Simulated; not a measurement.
# Density of states of CsPbCl₃ by PBE, PBEsol and r²SCAN

CsPbCl₃, cubic, space group Pm3̄m (No. 221), a = 5.605 Å. The same cell was run with PBE, PBEsol and r²SCAN. Each set counts from its own valence-band top. Curves are smoothed (Gaussian, σ = 0.1 eV).

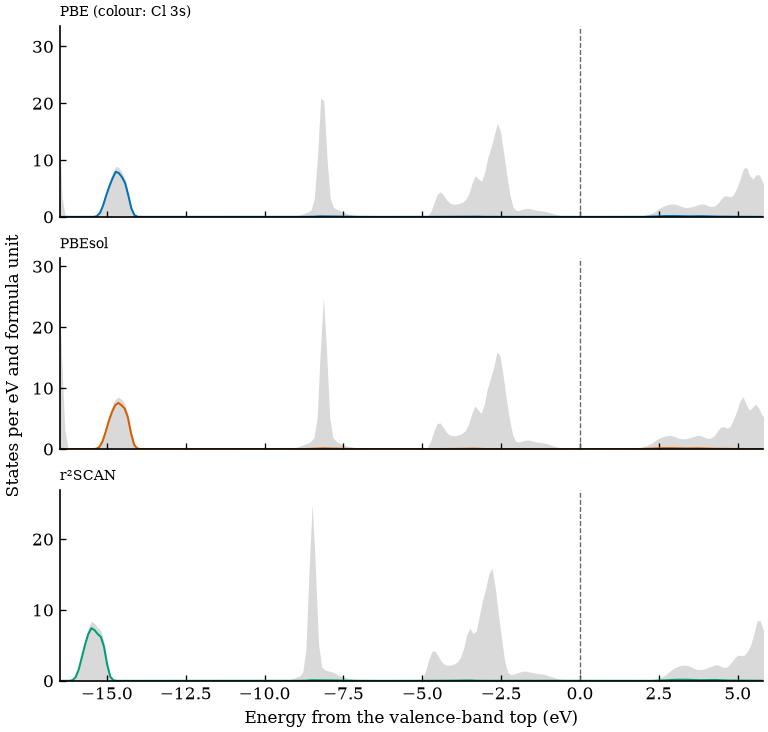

Means are taken over the group of filled bands that holds most of a shell.

```
 level  gap (eV)  mean energy of filled Cl 3s (eV)  mean energy of filled Cs 5s (eV)  mean energy of filled Pb 5d (eV)
   PBE      1.93                            −14.68                            −21.32                            −16.67
PBEsol      1.80                            −14.64                            −21.34                            −16.60
r²SCAN      2.29                            −15.42                            −21.99                            −17.26
```

r²SCAN gives the widest gap, 2.29 eV, and PBEsol the narrowest, 1.80 eV. Counted from the valence-band top, the filled Cl 3s states lie at −14.64 eV on average with PBEsol and at −15.42 eV with r²SCAN.

Spin–orbit coupling is left out. It splits the 6p states of Pb by over 1 eV, which narrows such gaps, often by several tenths of an eV. The Pb 5d level splits in two as well.

Unless a measurement is named, the values are calculated.

What the underlying runs cost (SCF, bands and DOS, CsPbCl3, 5 atoms, k-mesh 6×6×6, dense mesh 8×8×8), all on 2 threads of Arm Neoverse V2, shared host:

| level | cutoff | wall time |
| --- | --- | --- |
| PBE | 420 eV | 17 s |
| PBEsol | 420 eV | 17 s |
| r2SCAN | 500 eV | 38 s |
